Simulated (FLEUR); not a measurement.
# Energy mapping worked by hand: EuSe

Aim: get Heisenberg couplings of EuSe from the energies of collinear orders, with pencil and paper, and test them on an order left out of the fit.

Program: FLEUR MaX-R8.1. Level of theory: LDA (VWN) with U = 6.7 eV, J = 0.7 eV on Eu f; all-electron FLAPW, Dirac cores, scalar-relativistic bands. Results are calculated unless marked as measured.

**1. Starting point**

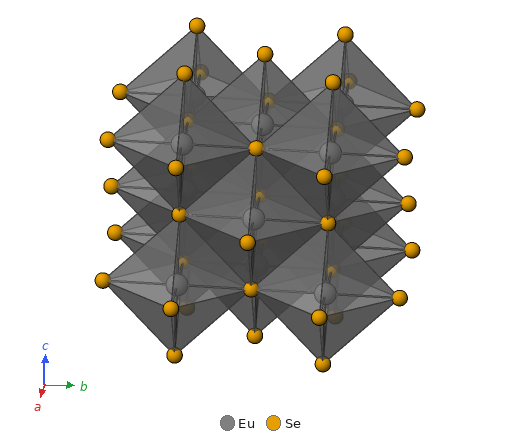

The cell as given, slightly off an axis (europium grey, selenium orange). This picture shows the conventional cell, with its axes. Some periodic images of atoms are drawn too.

As a file:

```
Eu Se
1.0
     0.00000    3.09550    3.09550
     3.09550    0.00000    3.09550
     3.09550    3.09550    0.00000
Eu Se
1 1
Direct
  0.00000 0.00000 0.00000
  0.50000 0.50000 0.50000
```

**2. The parallel order**

All energies count from this run. The U counters the self-interaction that shrinks the moments of a localised shell.

The file n_mmp_mat seeds the f occupations with whole cubic orbitals by Hund's first rule, so that the U acts from the first pass. inpgen writes inp.xml from crystal.txt; cutoffs, mixing, functional, smearing and local orbitals are then set in the file. The k list default-1 (kpts.xml, not shown) is a Γ-centred 6×6×6 mesh; where the ranks do not divide the number of points, some are split in two of half the weight.

inp.xml reads:

```
<?xml version="1.0" encoding="UTF-8" standalone="no"?>
<fleurInput fleurInputVersion="0.39">
   <comment>
      EuSe
   </comment>
   <calculationSetup>
      <cutoffs Kmax="3.6" Gmax="10.8" GmaxXC="10.8" numbands="0"/>
      <scfLoop itmax="130" minDistance="0.0001" maxIterBroyd="15" imix="Anderson" alpha="0.05" precondParam="0.0" spinf="2.0" sdNocoIR="T"/>
      <coreElectrons ctail="T" frcor="F" kcrel="0" coretail_lmax="0"/>
      <xcFunctional name="vwn" relativisticCorrections="F"/>
      <magnetism jspins="2"/>
      <soc l_soc="F" theta="0.0" phi="0.0" spav="F"/>
      <expertModes spex="0" secvar="F"/>
      <geometryOptimization l_f="F" forcealpha="1.0" forcemix="BFGS" epsdisp="0.00001" epsforce="0.00001"/>
      <ldaU l_linMix="F" mixParam="0.05" spinf="1.0"/>
   </calculationSetup>
   <cell>
      <bzIntegration valenceElectrons="33.0" mode="hist" fermiSmearingEnergy="0.00293995">
         <kPointListSelection listName="default-1"/>
         <xi:include xmlns:xi="http://www.w3.org/2001/XInclude" href="kpts.xml"> </xi:include>
      </bzIntegration>
      <xi:include xmlns:xi="http://www.w3.org/2001/XInclude" href="sym.xml"> </xi:include>
      <bulkLattice scale="1.0">
         <bravaisMatrix>
            <row-1>    0.0000000000000000     5.8496472186992996     5.8496472186992996</row-1>
            <row-2>    5.8496472186992996     0.0000000000000000     5.8496472186992996</row-2>
            <row-3>    5.8496472186992996     5.8496472186992996     0.0000000000000000</row-3>
         </bravaisMatrix>
      </bulkLattice>
   </cell>
   <atomSpecies>
      <species name="Europium (7.000" element="Eu" atomicNumber="63">
         <mtSphere radius="2.8" gridPoints="925" logIncrement="0.014"/>
         <atomicCutoffs lmax="10" lnonsphr="8"/>
         <electronConfig flipSpins="F">
            <coreConfig>(1s1/2) (2s1/2) (2p1/2) (2p3/2) (3s1/2) (3p1/2) (3p3/2) (4s1/2) (3d3/2) (3d5/2) (4p1/2) (4p3/2) (4d3/2) (4d5/2)</coreConfig>
            <valenceConfig>(5s1/2) (5p1/2) (5p3/2) (6s1/2) (4f5/2) (4f7/2)</valenceConfig>
            <stateOccupation state="(4f5/2)" spinUp="3.0" spinDown="0.0"/>
            <stateOccupation state="(4f7/2)" spinUp="4.0" spinDown="0.0"/>
         </electronConfig>
         <energyParameters s="6" p="6" d="5" f="4"/>
         <ldaU l="3" U="6.7" J="0.7" l_amf="F"/>
         <lo type="SCLO" l="0" n="5" eDeriv="0"/>
         <lo type="SCLO" l="1" n="5" eDeriv="0"/>
      </species>
      <species name="Selenium (Se)" element="Se" atomicNumber="34">
         <mtSphere radius="2.8" gridPoints="925" logIncrement="0.014"/>
         <atomicCutoffs lmax="10" lnonsphr="8"/>
         <electronConfig flipSpins="F">
            <coreConfig>(1s1/2) (2s1/2) (2p1/2) (2p3/2) (3s1/2) (3p1/2) (3p3/2)</coreConfig>
            <valenceConfig>(4s1/2) (3d3/2) (3d5/2) (4p1/2) (4p3/2)</valenceConfig>
            <stateOccupation state="(4p1/2)" spinUp="0.666667" spinDown="0.666667"/>
            <stateOccupation state="(4p3/2)" spinUp="1.333333" spinDown="1.333333"/>
         </electronConfig>
         <energyParameters s="4" p="4" d="3" f="4"/>
      </species>
   </atomSpecies>
   <atomGroups>
      <atomGroup species="Europium (7.000">
         <relPos label="                   1">.0000000000 .0000000000 .0000000000</relPos>
         <force calculate="T" relaxXYZ="TTT"/>
      </atomGroup>
      <atomGroup species="Selenium (Se)">
         <relPos label="                   2">1.000/2.000 1.000/2.000 1.000/2.000</relPos>
         <force calculate="T" relaxXYZ="TTT"/>
      </atomGroup>
   </atomGroups>
   <output dos="F" band="F" slice="F">
      <bandDOS minEnergy="-.5*Htr" maxEnergy="0.5*Htr" sigma="0.015" storeEVData="T"/>
      <plotting iplot="0" polar="F">
         <plot TwoD="T" vec1="  1.0  0.0  0.0" vec2="  0.0  1.0  0.0" vec3="  0.0  0.0  1.0" zero="  0.0  0.0  0.0" file="plot"/>
      </plotting>
      <moessbauerParams electricFieldGradient="F" isomerShift="F" coreHyperfine="F" valenceHyperfine="F"/>
   </output>
</fleurInput>
```

crystal.txt reads:

```
EuSe
&input film=F cartesian=F /
0.00000000000  3.09550000000  3.09550000000
3.09550000000  0.00000000000  3.09550000000
3.09550000000  3.09550000000  0.00000000000
1.8897261246
1.0 1.0 1.0

2
63 0.00000000000  0.00000000000  0.00000000000 : 7.000
34 0.50000000000  0.50000000000  0.50000000000

&kpt div1=6 div2=6 div3=6 gamma=T /
```

Command:

```sh
> OMP_NUM_THREADS=1 inpgen -f crystal.txt > inpgen.log  # inp.xml is then edited as shown
> OMP_NUM_THREADS=1 mpirun -n 4 fleur_MPI > fleur.log
```

Output:

```text
Welcome to FLEUR        (www.flapw.de)
      MaX-Release 8.1          (www.max-centre.eu)

 ========== k-point set info ==========
 Selected k-point list: default-1
 k-point list type: mesh
 6 x 6 x 6
 Number of k points: 16

 [... set-up left out ...]
 Iteration:     1   Distance:       5.07149286 me/bohr^3
 Iteration:     2   Distance:       4.64543080 me/bohr^3
 Iteration:     3   Distance:       2.32757340 me/bohr^3
 Iteration:     4   Distance:       1.05073479 me/bohr^3
 Iteration:     5   Distance:       0.98109172 me/bohr^3
[...]
[... left out ...]
            <freeEnergy value="-13272.3520025367"/>
            <extrapolationTo0K value="-13272.3520025367"/>
         </totalEnergy>
         [... left out ...]
         <ldaUDensityMatrixConvergence>
            <distance spin="1" distance="0.000000"/>
            <distance spin="2" distance="0.000000"/>
         </ldaUDensityMatrixConvergence>
         <densityConvergence units="me/bohr^3">
            <chargeDensity spin="1" distance="0.0000212631"/>
            <chargeDensity spin="2" distance="0.0000166099"/>
            <overallChargeDensity distance="0.0000360102"/>
            <spinDensity distance="0.0000126206"/>
         </densityConvergence>
      </iteration>
```

It took 6.2 s on 4 MPI ranks of AMD EPYC 9R45, shared host; peak memory 0.26 GiB.

Spin moment in the muffin-tin sphere by atom:

```
atom  spin moment in the muffin-tin sphere (μB)
 Eu1                                       6.96
 Se2                                      -0.06
```

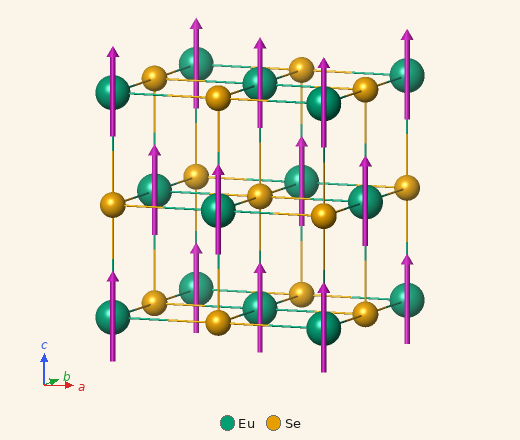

Spin moment in the muffin-tin sphere as arrows, the longest 6.96 μB. Up and down stand for the sign. Arrows give size and sign along the axis of quantisation, drawn up and down the page. Some periodic images of atoms are drawn too.

This step gave:

- free energy: -361159.0967 eV
- program's band gap on this mesh (in a metal only a level spacing): 1.451 eV
- magnetization: 7 μB
- final state: ferromagnetic, with opposed induced moments

After 14 cycles the largest moment stands at 6.96 μB.

**3. The orders used for the fit**

The other orders were run with the same settings, on meshes that hold the same points. Free energies are divided by the number of Eu atoms; q is in fractions of the reciprocal vectors of the first run's cell.

```
            order  atoms   mesh  free energy (eV)     eV per Eu  largest moment (μB)
              F +      2  6×6×6      -361159.0967  -361159.0967                 6.96
AF q=(0,0,1/2) +-      4  6×6×3      -722318.1964  -361159.0982                 6.97
```

**4. Counting neighbours**

With E = −Σ J e_i·e_j over ordered pairs of unit vectors, turning a neighbour from parallel to opposed costs 2J a Eu atom. So an order lies 2 Σ n J over the parallel one, n being the opposed neighbours in each shell.

```
shell  distance (Å)  neighbours  opposed in AF q=(0,0,1/2) +-  opposed in AF q=(0,1/2,1/2) +-
   J1          4.38          12                             6                               8
   J2          6.19           6                             6                               0
```

Only J1 is kept.

**5. Solving**

```
2 × 6 × J1 = -1.5 meV    (AF q=(0,0,1/2) +-)
J1 = -0.12 meV
```

**6. The test**

The couplings now give the orders that were left out:

```
2 × 8 × (-0.12) = -1.9 meV    (AF q=(0,1/2,1/2) +-)
```

The runs themselves:

```
              order  atoms   mesh  free energy (eV)     eV per Eu  largest moment (μB)  over the parallel order (meV)  foretold (meV)
AF q=(0,1/2,1/2) +-      4  6×3×6      -722318.1891  -361159.0946                 6.96                           +2.2            -1.9
```

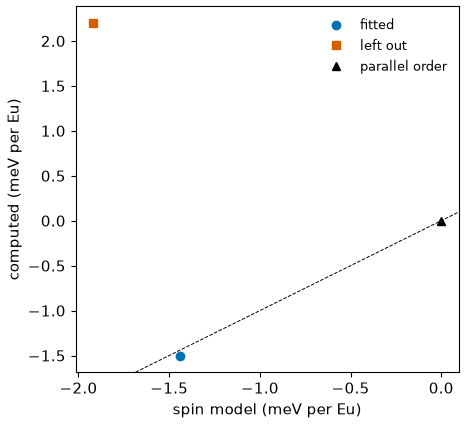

Computed energies of the orders against the model; the dashed line marks agreement.

**7. One more shell**

One try is to add the next shell, though changing moments can also cause the miss. Both differences then fix both couplings, and no order is left for a test.

```
2 × 6 × J1 + 2 × 6 × J2 = -1.5 meV    (AF q=(0,0,1/2) +-)
2 × 8 × J1 = +2.2 meV    (AF q=(0,1/2,1/2) +-)
J1 = +0.14 meV
J2 = -0.26 meV
```

**8. What came out**

```
effective coupling of the reversed pairs, counted on J1 (Eu–Eu at 4.38 Å) : -0.12 meV
largest miss on the orders left out                                       : 4.1 meV
J1 with two shells                                                        : 0.14 meV
J2 with two shells                                                        : -0.26 meV
```

What this shows: The model misses the order left out by 4.1 meV, 187 % of the largest distance from the parallel order, so it fails: these couplings alone don't describe the crystal. With the next shell added the couplings are J1 = +0.14 and J2 = -0.26 meV, untested. The largest moments of the orders differ by 0.13 % of the greatest. One difference fixes one number: it sums all reversed shells and need not be the coupling of the nearest one, even in sign. The f shell is half filled, so the spin-only picture is fair.

[Logs and program files are shortened in this print: banners, set-up blocks, solver, clock and traceback lines can be left out without a mark of their own.]

[Logs are printed without paths, hosts, clocks, repeated set-up lines and the standing remarks that a program may print on its own settings, such as how far it seeks lower states.]

[Hosts, paths, dates, database ids (printed as entryN), source tags and the programs' standing remarks are cut or masked in the printed files.]

[Where a cell is said to come from a database of computed structures, the database is the Materials Project.]
